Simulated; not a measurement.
**Single-point calculation of KTl2MoF6**

System: KTl2MoF6 (10 atoms in the cell).
Method: DFT, r2SCAN, plane waves, PAW, no spin polarisation.

The structure derives from an entry of the Crystallography Open Database.

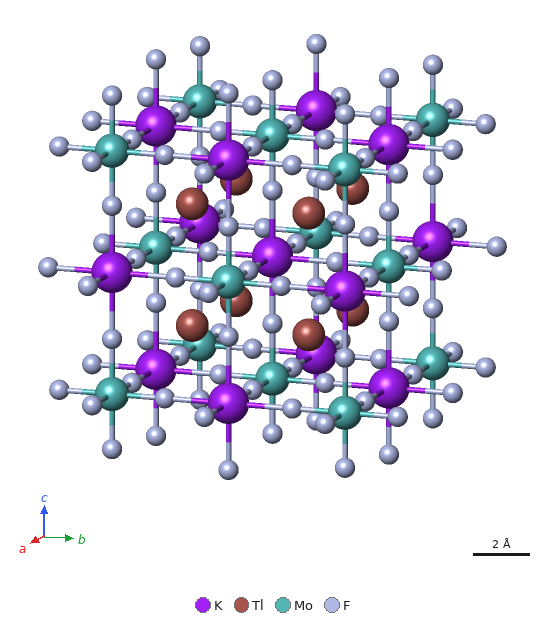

Fig. 1: The input geometry (ball-and-stick view of the cell 4 times as large as that of the calculation, set on its symmetry axes, seen slightly off an axis; bonded neighbours outside the cell are drawn too).

### Input
```yaml
crystal:
  lattice:
    - [0.0, 4.5198421142, 4.5198421142]
    - [4.5198421142, 0.0, 4.5198421142]
    - [4.5198421142, 4.5198421142, 0.0]
  atoms:
    - { symbol: K, position: [0.5, 0.5, 0.5] }
    - { symbol: Tl, position: [0.25, 0.25, 0.25] }
    - { symbol: Tl, position: [0.75, 0.75, 0.75] }
    - { symbol: Mo, position: [0.0, 0.0, 0.0] }
    - { symbol: F, position: [0.7737204383, 0.2262795617, 0.2262795617] }
    - { symbol: F, position: [0.2262795617, 0.7737204383, 0.2262795617] }
    - { symbol: F, position: [0.2262795617, 0.7737204383, 0.7737204383] }
    - { symbol: F, position: [0.7737204383, 0.2262795617, 0.7737204383] }
    - { symbol: F, position: [0.2262795617, 0.2262795617, 0.7737204383] }
    - { symbol: F, position: [0.7737204383, 0.7737204383, 0.2262795617] }
basis:
  ecutwfc: 500
  precision: f64
kpoints:
  mp_grid: { grid: [6, 6, 6] }
hamiltonian:
  xc: r2scan
scf:
  occupations: { method: gaussian, width: 0.02 }
  eigensolver: { kind: davidson }
output:
  forces: true
  eigenvalues: true
  stress: true
```

Hardware: 2 threads of an x86-64 CPU, shared host.

Launched with:
```bash
dft run input.yaml --threads 2 --pin off --max-ram 5120MiB --backend cpu --events-out ev --progress --plain --runs-dir out
```

### Log
```
Engine: dft, x86_64-unknown-linux-gnu
Pseudopotentials: kind: paw
Pseudopotential: K, paw, valence charge 9, recommended cutoff 500 eV (meta_gga), K.paw
Pseudopotential: Tl, paw, valence charge 13, recommended cutoff 500 eV (meta_gga), Tl.paw
Pseudopotential: Mo, paw, valence charge 14, recommended cutoff 500 eV (meta_gga), Mo.paw
Pseudopotential: F, paw, valence charge 7, recommended cutoff 500 eV (meta_gga), F.paw
Functional definition: r2SCAN
  parameter k0 = 0.174
  parameter k1 = 0.065
  parameter a1 = 4.9479
  exchange = r2scan_x(k0 = k0, k1 = k1, a1 = a1)
  correlation = r2scan_c
Crystal: 10 atoms, lattice volume = 184.671 Å³
Basis set: ecut = 500 eV, 4645 PW (Γ), exchange–correlation on 192×192×192 points (64 copies of the dense FFT grid, shifted against one another)
Bands: 56, of which v1, the nominal top of the filled ones, is band 46 counted from 1 (45 counted from 0)
Symmetry: 48 space group operations
Space group: Fm-3m (ITA 225), of the structure as read, at distance tolerance 5.7e-5 Å
k-points: 16 of 216
Non-local potential: K, projectors of the file, l = 0: 3, l = 1: 2, l = 2: 2
Non-local potential: Tl, projectors of the file, l = 0: 2, l = 1: 2, l = 2: 2, l = 3: 1
Non-local potential: Mo, projectors of the file, l = 0: 3, l = 1: 2, l = 2: 2, l = 3: 1
Non-local potential: F, projectors of the file, l = 0: 2, l = 1: 2, l = 2: 1
PAW form: soft (Blöchl's): semilocal exchange-correlation on the pseudo side does not see the compensation charge
PAW frozen core: K, regenerated for the run's functional (the file was generated under x = pbe(κ = 0.804, μ = 0.2195149727645171), c = pbe(β = 0.06672455060314922))
PAW frozen core: Tl, regenerated for the run's functional (the file was generated under x = pbe(κ = 0.804, μ = 0.2195149727645171), c = pbe(β = 0.06672455060314922))
PAW frozen core: Mo, regenerated for the run's functional (the file was generated under x = pbe(κ = 0.804, μ = 0.2195149727645171), c = pbe(β = 0.06672455060314922))
PAW frozen core: F, regenerated for the run's functional (the file was generated under x = pbe(κ = 0.804, μ = 0.2195149727645171), c = pbe(β = 0.06672455060314922))
PAW one-centre angular grid: K, 302 points (default); XC on 160 Gauss nodes
PAW one-centre angular grid: Tl, 590 points (default); XC on 160 Gauss nodes
PAW one-centre angular grid: Mo, 590 points (default); XC on 160 Gauss nodes
PAW one-centre angular grid: F, 302 points (default); XC on 160 Gauss nodes
Initial density: superposition of atomic densities (neutral atoms: chi_scale 0, normalization atom), corrected by the library's trained network
Initial wavefunctions: pseudopotential atomic-orbital guess
Functional: x = r2scan, c = r2scan; τ floored in thin density (d = 2e-4 eV/Å³)
SCF iter   1: F=—  HF=-34290.401167 eV  |F-HF|=—  |Δ(HF+E_count)|=         —  Δρ=9.87e-3  dr2=1.73e-1  dr2_τ=2.40e-1  ethr=1.77e-3  ⟨swp⟩=11.6  Hψ=3904  notcnv=0
preconditioner: auto → LDOS  [metal: Δε(μ)=0.003 eV  Ē_g=11.687 eV  σ=0.020 eV  W_gap=0.09  n_scr=58 (ndim 8)  ℏωp=22.7 eV  f_vac=0.077  D(μ)=56.26/eV (n_scr^D=1242)  β→1.0]
SCF iter   2: F=—  HF=-34290.489337 eV  |F-HF|=—  |Δ(HF+E_count)|=   8.82e-2  Δρ=5.38e-3  dr2=5.82e-2  dr2_τ=3.58e-3  ethr=1.90e-4  ⟨swp⟩=5.0  Hψ=2273  notcnv=0  defer=15
SCF iter   3: F=—  HF=-34290.480793 eV  |F-HF|=—  |Δ(HF+E_count)|=   8.54e-3  Δρ=4.00e-3  dr2=2.73e-2  dr2_τ=1.52e-3  ethr=6.40e-5  ⟨swp⟩=4.6  Hψ=2175  notcnv=0  defer=11
SCF iter   4: F=—  HF=-34290.475337 eV  |F-HF|=—  |Δ(HF+E_count)|=   5.46e-3  Δρ=1.82e-3  dr2=7.55e-3  dr2_τ=2.02e-4  ethr=3.00e-5  ⟨swp⟩=4.2  Hψ=2116  notcnv=0  defer=9
SCF iter   5: F=—  HF=-34290.475522 eV  |F-HF|=—  |Δ(HF+E_count)|=   1.85e-4  Δρ=1.40e-3  dr2=5.93e-3  dr2_τ=5.24e-5  ethr=8.29e-6  ⟨swp⟩=3.9  Hψ=1957  notcnv=0  defer=12
SCF iter   6: F=—  HF=-34290.475418 eV  |F-HF|=—  |Δ(HF+E_count)|=   1.04e-4  Δρ=1.15e-3  dr2=4.96e-3  dr2_τ=3.74e-5  ethr=6.52e-6  ⟨swp⟩=2.4  Hψ=1687  notcnv=0  defer=4
SCF iter   7: F=—  HF=-34290.474780 eV  |F-HF|=—  |Δ(HF+E_count)|=   6.38e-4  Δρ=9.70e-4  dr2=1.90e-3  dr2_τ=2.35e-5  ethr=5.46e-6  ⟨swp⟩=3.4  Hψ=1729  notcnv=0  defer=4
iter 8 solved again at ethr=7.69e-8 eV; its pass at ethr=2.08e-6 eV (dr2=7.00e-5 eV) is discarded
SCF iter   8: F=—  HF=-34290.474416 eV  |F-HF|=—  |Δ(HF+E_count)|=   3.64e-4  Δρ=1.80e-4  dr2=5.89e-5  dr2_τ=7.25e-6  ethr=7.69e-8  ⟨swp⟩=4.1  Hψ=3950  notcnv=0  defer=2
eigensolver tolerance schedule: the retry pair's looser diagonalisation over-reported the residual by 0.19 of it (diagonalisation noise at 0.20 of the residual, at the tolerance the schedule requests for it); recorded, not acted on — ethr = c·dr2/N_el stays at c = 1.0e-1
SCF iter   9: F=—  HF=-34290.474420 eV  |F-HF|=—  |Δ(HF+E_count)|=   4.38e-6  Δρ=4.94e-5  dr2=6.98e-6  dr2_τ=3.28e-7  ethr=6.47e-8  ⟨swp⟩=3.1  Hψ=1707  notcnv=0  defer=2
SCF iter  10: F=—  HF=-34290.474420 eV  |F-HF|=—  |Δ(HF+E_count)|=   3.84e-7  Δρ=8.36e-6  dr2=1.66e-7  dr2_τ=1.88e-8  ethr=7.67e-9  ⟨swp⟩=4.1  Hψ=1956  notcnv=0  defer=2
SCF iter  11: F=-34290.474420 eV  HF=-34290.474420 eV  |F-HF|=2.91e-10  |Δ(HF+E_count)|=   2.34e-8  Δρ=2.77e-6  dr2=1.34e-8  dr2_τ=3.29e-9  ethr=1.83e-10  ⟨swp⟩=4.1  Hψ=2341  notcnv=0  defer=2
SCF 1 converged in 11 iterations: F = -34290.474420 eV  dr2 = 1.34e-8
  Residual-converged pass: ⟨swp⟩=3.0  Hψ=1903  notcnv=0  max |occ|·‖R‖ = 6.2e-6 eV (tolerance 6.7e-6 eV)  dr2=1.36e-8  dr2_τ=3.43e-9  dr2_onsite=7.54e-10  max |Δocc| = 1.7e-9
  greatest PAW one-centre occupation: 0.997 electrons in one spin orbital (limit 2), on the Mo atom at site 3 (counted from 0), in its partial waves of l = 0
```

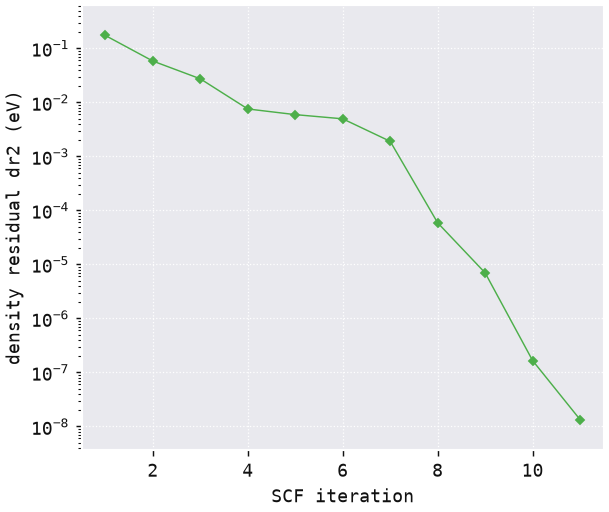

Fig. 2: Convergence of the self-consistent field: density residual dr2 against the SCF iteration. The residual falls at every step.

```
SCF converged after 11 iterations
Free energy (F): -34290.474420 eV
Harris-Foulkes:  -34290.474420 eV  (|F-HF|=2.91e-10)
Internal energy: -34290.464376 eV  (E = F + TS)
E sigma→0 (E₀):  -34290.469398 eV
Entropy (-TS):   -0.010044 eV (-1.004 meV/atom)
Fermi energy:    7.789913 eV
--- Per-component energies (eV) ---
  E_band       = -660.234005
  E_kinetic    = 2603.544728
  E_local      = -7885.106602  (includes V_loc(G=0)·N_el)
  E_nonlocal   = 1230.879513
  E_hartree    = 2936.030785
  E_xc         = -1223.963501
  E_vxc        = -1450.338223  (∫ρ·V_xc dr)
  E_paw        = -25600.420366  (= ΣΔE_a)
  E_vpaw       = -1134.829010  (= ΣTr[D̂ρ^β])
  E_aug_tail   = 0.005964  (compensation charges beyond the density's cutoff)
  E_vtau       = 103.551243  (kinetic-family band-sum trace: ∫τ·v_τ [+ j·A + Jᵃ·Aᵃ] dr)
  E_ewald      = -6352.908681
  E_core_change = 1.473784  (= ΣΔE_core)
  E_smearing   = -0.010044  (= −TS)
  E_closure    = -0.000000  (closes the sum)
  Σ components = -34290.474420   (vs F -34290.474420, Δ=0.00e0)
--- Forces (eV/Å), atoms counted from 1 ---
  atom   1  K      0.00000000    -0.00000000     0.00000000
  atom   2  Tl    -0.00000000    -0.00000000    -0.00000000
  atom   3  Tl     0.00000000    -0.00000000     0.00000000
  atom   4  Mo     0.00000000    -0.00000000    -0.00000000
  atom   5  F     -0.32506945     0.00000000    -0.00000000
  atom   6  F     -0.00000000    -0.32506945     0.00000000
  atom   7  F      0.32506945     0.00000000     0.00000000
  atom   8  F      0.00000000     0.32506945    -0.00000000
  atom   9  F      0.00000000    -0.00000000    -0.32506945
  atom  10  F      0.00000000     0.00000000     0.32506945
  max |Σ_I F_I| component: 1.67e-16 eV/Å
--- Stress (GPa, compression-positive) ---
       -1.034700      -0.000000      -0.000000
        0.000000      -1.034700      -0.000000
        0.000000       0.000000      -1.034700
  P = ⅓ Tr σ = -1.0347 GPa (-10.347 kbar)
--- Band table (eV; the first three rows and the last of 16) ---
  k-point 0: bands = ["-56.4136", "-29.8752", "-29.8752", "-29.8752", "-23.7495", "-18.7955", "-18.6660", "-18.6660", "-18.4440", "-18.4440", "-18.4440", "-6.5784", "-6.5784", "-6.5784", "-5.7907", "-5.7907", "-5.7526", "-5.7526", "-5.7526", "-5.7499", "-5.7499", "-5.7499", "-5.7309", "-5.7309", "-0.3455", "-0.3455", "-0.3041", "-0.1266", "-0.1266", "-0.1266", "0.4589", "0.6938", "0.6938", "0.6938", "1.2078", "1.3388", "1.3388", "1.3388", "1.4509", "1.4509", "1.4509", "1.7746", "1.7746", "1.7746", "7.7089", "7.7089", "7.7089", "9.5673", "9.5673", "9.5673", "10.9716", "10.9716", "11.0009", "11.0009", "11.0009", "13.9174"]
  k-point 1: bands = ["-56.4136", "-29.8752", "-29.8752", "-29.8752", "-23.7491", "-18.8039", "-18.6722", "-18.6722", "-18.4374", "-18.4374", "-18.4353", "-6.5837", "-6.5834", "-6.5834", "-5.7881", "-5.7881", "-5.7591", "-5.7556", "-5.7556", "-5.7513", "-5.7513", "-5.7496", "-5.7362", "-5.7362", "-0.2906", "-0.2906", "-0.2905", "-0.2267", "-0.0693", "-0.0693", "0.1382", "0.6894", "0.6894", "0.8757", "1.2993", "1.2993", "1.3564", "1.4083", "1.4083", "1.4334", "1.6277", "1.7505", "1.7505", "1.7554", "7.7159", "7.7360", "7.7360", "9.4133", "9.5598", "9.5598", "10.4478", "10.6003", "10.6003", "11.1569", "11.1569", "14.4569"]
  k-point 2: bands = ["-56.4136", "-29.8753", "-29.8752", "-29.8752", "-23.7483", "-18.8194", "-18.6836", "-18.6836", "-18.4251", "-18.4251", "-18.4188", "-6.5944", "-6.5933", "-6.5933", "-5.7810", "-5.7810", "-5.7662", "-5.7622", "-5.7622", "-5.7554", "-5.7554", "-5.7545", "-5.7468", "-5.7468", "-0.5141", "-0.2111", "-0.1657", "-0.1657", "0.0109", "0.0667", "0.0667", "0.6572", "0.6572", "0.8008", "1.1610", "1.1610", "1.3805", "1.3805", "1.3981", "1.6918", "1.6918", "1.7105", "1.7488", "2.1051", "7.7240", "7.7911", "7.7911", "9.1239", "9.5894", "9.5894", "9.5969", "10.1216", "10.1216", "11.2297", "11.2297", "14.6302"]
  k-point 15: bands = ["-56.4136", "-29.8752", "-29.8752", "-29.8752", "-23.7486", "-18.8078", "-18.6755", "-18.6564", "-18.4478", "-18.4461", "-18.4228", "-6.5954", "-6.5780", "-6.5745", "-5.7976", "-5.7866", "-5.7712", "-5.7707", "-5.7680", "-5.7652", "-5.7549", "-5.7543", "-5.7484", "-5.7410", "-0.7351", "-0.5543", "-0.4332", "-0.2729", "-0.0456", "0.3414", "0.4910", "0.7131", "0.7151", "1.1463", "1.1596", "1.1634", "1.2762", "1.3011", "1.3484", "1.4917", "1.5964", "1.7317", "2.3103", "2.4764", "7.7787", "7.8237", "7.8419", "7.9750", "8.5163", "9.1935", "10.1185", "10.5282", "10.8721", "11.0449", "11.0970", "14.9312"]
```

### Summary

```tsv
quantity	value
outcome	converged
space group (tolerance 0.01 Å)	Fm-3m (225)
electrons treated	91
free energy	−34290.4744 eV
Fermi energy	7.790 eV
gap on the k-point mesh	none (metallic)
pressure	−1.03 GPa
largest force (length of the vector)	0.325 eV/Å
wall time	42 s (CPU time 76 s)
peak memory	1.1 GiB
```

Settings chosen away from the usual ones: scf.eigensolver.kind set to davidson; basis.precision set to f64; magnetization removed. These settings are looser than, or depart from, a standard set-up, so the numbers are not reference values for this system. Spin–orbit coupling is left out, which matters for Tl. The cell holds an odd number of electrons but the run has no spin polarisation, so it comes out as a metal.
